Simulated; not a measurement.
# Where V_Rb puts its levels in the gap of Rb2SiF6 (Fm-3m), part 2 of 2

Aim: at which Fermi levels does V_Rb in Rb2SiF6 (Fm-3m) change its charge? The model is a cell of 36 host atoms with 1 Rb taken out.

Place-levels on PBEsol runs: charge-transition levels and formation energies with image-charge correction and potential alignment at the atomic sites; PAW set soft_1.

So far. Step 3 (place-levels, PBEsol, the zone centre alone): Under PBEsol the gap is 7.26 eV, (+1/0) 0.00 (with band filling), (0/−1) 0.34 eV. Step 4 (Placing the levels, PBEsol, k-mesh 1x1x1 quarter point): Under PBEsol the gap is 7.26 eV, (+1/0) 0.00 (with band filling), (0/−1) 0.31 eV; the stage before (PBEsol, at other k-points) gave a gap of 7.26 eV and levels within 0.03 eV of these.

**5. Placing the levels, PBEsol, k-mesh 1x1x1 zone corner**

The energy is taken again at a 1×1×1 shifted mesh, on the same structure.

qm1.s1/input.yaml reads:

```yaml
crystal:
  checkpoint: "../qm1.relax.run"
  host: checkpoint
total_charge: -1
basis:
  ecutwfc: 420
  xc_grid: 2
hamiltonian:
  xc: pbesol
  pseudopotentials: { kind: paw, paw: { folder: soft_1 }, xc_functional: pbe }
kpoints:
  mp_grid: { grid: [1, 1, 1], shift: [0.5, 0.5, 0.5] }
scf:
  occupations: { method: fermi_dirac, width: 0.01 }
  max_iter: 60
output:
  forces: true
  eigenvalues: true
  charged_corrections:
    epsilon: 1.95
    static_epsilon: 5.55
    defect_position: [0.75, 0.25, 0.25]
checkpoint:
  read: "../qm1.relax.run"
  write: "../qm1.s1.run"
  compress: false
  write_wavefunctions: false
  write_every: 100000
```

The job ended after 2.6 s (4 threads of Arm Neoverse V2, shared host; peak memory 0.76 GiB).

levels.s1.yaml reads:

```yaml
host:
  run: host.s1.run
  levels_from: { run: edges.s1.run }
states: [qm1.s1.run, q0_M1.s1.run, qp1.s1.run, qp1_M2.s1.run]
geometry_from:
  qm1.s1.run: qm1.relax.run
  q0_M1.s1.run: q0_M1.relax_smeared.run
  qp1.s1.run: qp1.relax_smeared.run
  qp1_M2.s1.run: qp1_M2.relax_smeared.run
  host.s1.run: host.relax.run
chemical_potentials:
  Rb:
    energy: -3217.00548
    dataset: <sha256 of the dataset>
```

On the command line:

```sh
dft place-levels levels.s1.yaml -- --threads 4 --pin off --max-ram 15073MiB
```

Numbers of over 12 decimals in the logs are rounded to 6 here.

Log:

```text
[...]
(0/-1) 0.295 eV above the valence edge, 6.960 eV under the conduction edge
formation energy of charge +1: +7.055 eV with the Fermi level at the valence edge
formation energy of charge 0: +7.055 eV with the Fermi level at the valence edge
formation energy of charge -1: +7.350 eV with the Fermi level at the valence edge
[...]
[... the lines on each state left out ...]
```

It took 0.2 s on 4 threads.

Under PBEsol the gap is 7.26 eV, (+1/0) 0.00 (with band filling), (0/−1) 0.29 eV; the stage before (PBEsol, at other k-points) gave a gap of 7.26 eV and levels within 0.01 eV of these.

**6. Placing the levels, PBEsol, k-mesh 2x2x2 Gamma**

The energy is taken again at a 2×2×2 Γ-centred mesh, on the same structure.

qm1.s2/input.yaml, as its differences from qm1.s1/input.yaml of step 5:

```diff
@@ -11,3 +11,3 @@
 kpoints:
-  mp_grid: { grid: [1, 1, 1], shift: [0.5, 0.5, 0.5] }
+  mp_grid: { grid: [2, 2, 2] }
 scf:
@@ -24,3 +24,3 @@
   read: "../qm1.relax.run"
-  write: "../qm1.s1.run"
+  write: "../qm1.s2.run"
   compress: false
```

Wall time 14 s (4 threads); peak memory 2.1 GiB; 52 s of CPU time.

levels.s2.yaml reads:

```yaml
host:
  run: host.s2.run
  levels_from: { run: edges.s2.run }
states: [qm1.s2.run, q0_M1.s2.run, qp1.s2.run, qp1_M2.s2.run]
geometry_from:
  qm1.s2.run: qm1.relax.run
  q0_M1.s2.run: q0_M1.relax_smeared.run
  qp1.s2.run: qp1.relax_smeared.run
  qp1_M2.s2.run: qp1_M2.relax_smeared.run
  host.s2.run: host.relax.run
chemical_potentials:
  Rb:
    energy: -3217.00548
    dataset: <sha256 of the dataset>
```

On the command line:

```sh
dft place-levels levels.s2.yaml -- --threads 4 --pin off --max-ram 15073MiB
```

Log:

```text
[...]
(0/-1) 0.320 eV above the valence edge, 6.935 eV under the conduction edge
formation energy of charge +1: +7.035 eV with the Fermi level at the valence edge
formation energy of charge 0: +7.035 eV with the Fermi level at the valence edge
formation energy of charge -1: +7.355 eV with the Fermi level at the valence edge
[...]
[... the lines on each state left out ...]
```

Wall time 0.21 s (4 threads).

Under PBEsol the gap is 7.26 eV, (+1/0) 0.00 (with band filling), (0/−1) 0.32 eV; the stage before (PBEsol, at other k-points) gave a gap of 7.26 eV and levels within 0.03 eV of these.

**7. Placing the levels, PBEsol, k-mesh 2x2x2 shifted**

The energy is taken again at a 2×2×2 shifted mesh, on the same structure.

qm1.s3/input.yaml, as its differences from qm1.s2/input.yaml of step 6:

```diff
@@ -11,3 +11,3 @@
 kpoints:
-  mp_grid: { grid: [2, 2, 2] }
+  mp_grid: { grid: [2, 2, 2], shift: [0.5, 0.5, 0.5] }
 scf:
@@ -24,3 +24,3 @@
   read: "../qm1.relax.run"
-  write: "../qm1.s2.run"
+  write: "../qm1.s3.run"
   compress: false
```

Elapsed: 15 s, on 4 threads; peak memory 1.9 GiB; 58 s of CPU time.

levels.s3.yaml reads:

```yaml
host:
  run: host.s3.run
  levels_from: { run: edges.s3.run }
states: [qm1.s3.run, q0_M1.s3.run, qp1.s3.run, qp1_M2.s3.run]
geometry_from:
  qm1.s3.run: qm1.relax.run
  q0_M1.s3.run: q0_M1.relax_smeared.run
  qp1.s3.run: qp1.relax_smeared.run
  qp1_M2.s3.run: qp1_M2.relax_smeared.run
  host.s3.run: host.relax.run
chemical_potentials:
  Rb:
    energy: -3217.00548
    dataset: <sha256 of the dataset>
```

On the command line:

```sh
dft place-levels levels.s3.yaml -- --threads 4 --pin off --max-ram 15073MiB
```

Log:

```text
[...]
(0/-1) 0.309 eV above the valence edge, 6.946 eV under the conduction edge
formation energy of charge +1: +7.046 eV with the Fermi level at the valence edge
formation energy of charge 0: +7.046 eV with the Fermi level at the valence edge
formation energy of charge -1: +7.355 eV with the Fermi level at the valence edge
[...]
[... the lines on each state left out ...]
```

Wall time 0.2 s (4 threads).

Under PBEsol the gap is 7.26 eV, (+1/0) 0.00 (with band filling), (0/−1) 0.31 eV; the stage before (PBEsol, at other k-points) gave a gap of 7.26 eV and levels within 0.01 eV of these.

**8. Placing the levels, PBEsol, k-mesh 3x3x3 Gamma**

The energy is taken again at a 3×3×3 Γ-centred mesh, on the same structure.

qm1.s4/input.yaml, as its differences from qm1.s3/input.yaml of step 7:

```diff
@@ -11,3 +11,3 @@
 kpoints:
-  mp_grid: { grid: [2, 2, 2], shift: [0.5, 0.5, 0.5] }
+  mp_grid: { grid: [3, 3, 3] }
 scf:
@@ -24,3 +24,3 @@
   read: "../qm1.relax.run"
-  write: "../qm1.s3.run"
+  write: "../qm1.s4.run"
   compress: false
```

It took 51 s on 4 threads; peak memory 2.4 GiB; 3.3 min of CPU time.

levels.s4.yaml reads:

```yaml
host:
  run: host.s4.run
  levels_from: { run: edges.s4.run }
states: [qm1.s4.run, q0_M1.s4.run, qp1.s4.run, qp1_M2.s4.run]
geometry_from:
  qm1.s4.run: qm1.relax.run
  q0_M1.s4.run: q0_M1.relax_smeared.run
  qp1.s4.run: qp1.relax_smeared.run
  qp1_M2.s4.run: qp1_M2.relax_smeared.run
  host.s4.run: host.relax.run
chemical_potentials:
  Rb:
    energy: -3217.00548
    dataset: <sha256 of the dataset>
```

On the command line:

```sh
dft place-levels levels.s4.yaml -- --threads 4 --pin off --max-ram 15073MiB
```

Log:

```text
[...]
(0/-1) 0.314 eV above the valence edge, 6.941 eV under the conduction edge
formation energy of charge +1: +7.041 eV with the Fermi level at the valence edge
formation energy of charge 0: +7.041 eV with the Fermi level at the valence edge
formation energy of charge -1: +7.355 eV with the Fermi level at the valence edge
[...]
[... the lines on each state left out ...]
```

Wall time 0.22 s (4 threads).

Under PBEsol the gap is 7.26 eV, (+1/0) 0.00 (with band filling), (0/−1) 0.31 eV; the stage before (PBEsol, at other k-points) gave a gap of 7.26 eV and levels within 0.00 eV of these.

**9. Cost and result**

Levels between neighbouring charges, in eV above each run's own valence top:

|  | gap (eV) | (+1/0) | (0/−1) | CPU time a state at this stage (restarts are quicker than cold starts) |
| --- | --- | --- | --- | --- |
| PBEsol, zone centre alone | 7.26 | 0.00 | 0.34 | 15 s |
| k-mesh 1x1x1 quarter point | 7.26 | 0.00 | 0.31 | 41 s |
| k-mesh 1x1x1 zone corner | 7.26 | 0.00 | 0.29 | 21 s |
| k-mesh 2x2x2 Gamma | 7.26 | 0.00 | 0.32 | 1.8 min |
| k-mesh 2x2x2 shifted | 7.26 | 0.00 | 0.31 | 2.3 min |
| k-mesh 3x3x3 Gamma | 7.26 | 0.00 | 0.31 | 7.5 min |

Cost of the single points in the series (mean over the states), on Arm Neoverse V2, shared host:

```csv
setting,threads,wall time,peak memory (GiB),SCF cycles,plane waves
k-mesh 1x1x1 quarter point,4,11 s,1.2,17,11633
k-mesh 1x1x1 zone corner,4,6.1 s,1.1,16,11633
k-mesh 2x2x2 Gamma,4,29 s,2.5,11,11633
k-mesh 2x2x2 shifted,4,36 s,2.1,14,11633
k-mesh 3x3x3 Gamma,4,2 min,3.1,13,11633
```

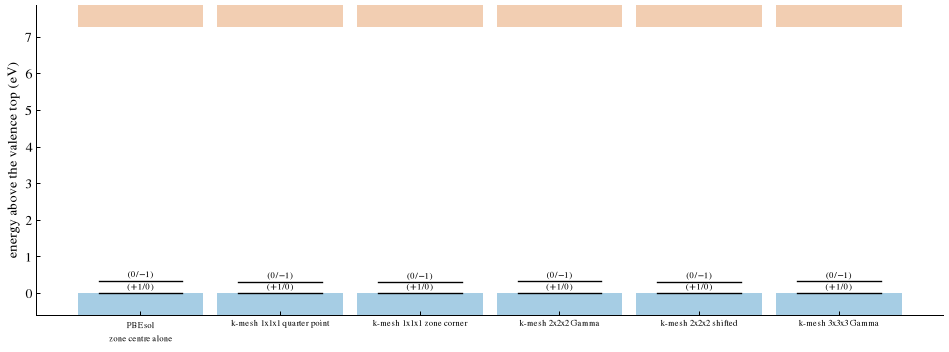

Levels between stable charges at each rung, each against its own band edges (shaded).

**10. What came out**

| Quantity | Value |
| --- | --- |
| gap of the host | 7.26 eV (PBEsol) |
| level (plus 1/0) | 0.00 eV above the valence top (-0.15 eV above the valence top without the band-filling term) |
| level (0/minus 1) | 0.34 eV above the valence top |
| lowest of the charges placed, just above the valence top (0.02 eV) | 0 |
| lowest of the charges placed, just below the conduction bottom (0.02 eV) | −1 |
| lowest formation energy at mid-gap of the charges run, elemental references | 3.72 eV |

Of the charges placed (−1, 0 and +1), the lowest changes at 0.34 eV (0/−1) above the valence top, in a gap of 7.26 eV. (0/−1) lies nearer to a band edge than the share of the finite-size correction in it (0.96 eV), and that correction holds for a localised charge alone. Charges below −1 were not placed, so these runs say nothing of levels that involve them. States placed: +1 at 2 μB and 0 μB; 0 at 1 μB; −1 at 0 μB. Other spin states or structures, where not listed, weren't placed. The program finds carriers beyond a band edge of the host and adds a band-filling term at charge +1 (-0.15 eV); steps to such a charge show no bound level, and a defect level inside a band would be read the same way. Against the last setting (k-mesh 3x3x3 Gamma) the levels differ by up to 0.00 eV at k-mesh 1x1x1 quarter point, 0.02 eV at k-mesh 1x1x1 zone corner, 0.01 eV at k-mesh 2x2x2 Gamma, 0.00 eV at k-mesh 2x2x2 shifted; coarse members of the series are not the defect's levels. The program doubts the alignment of potentials for at least one state, a sign that the cell is small. Keep in mind: sampling at the zone centre alone can move energies of charged and open-shell states by tenths of an eV or more in cells of this size; the images are only 8.4 Å apart; PBEsol makes the gap too small and tends to spread out bound carriers; where a gas molecule sets a chemical potential or the host's formation energy, its binding is uncorrected.

[Logs are printed without paths, hosts, clocks, repeated set-up lines and the standing remarks that a program may print on its own settings, such as how far it seeks lower states.]

[Hosts, paths, dates, database ids (printed as entryN), source tags and the programs' standing remarks are cut or masked in the printed files.]

[Where a table of states has a column of steps, it counts the stored structures, which are thinned; the runs took as many ionic steps or more.]

[A defect's name tells the site on which it was built; relaxed atoms can leave that site.]

[For some hosts the program warned that the k-mesh of the response run may be too coarse for force constants and the static dielectric constant; such warnings are not shown here.]
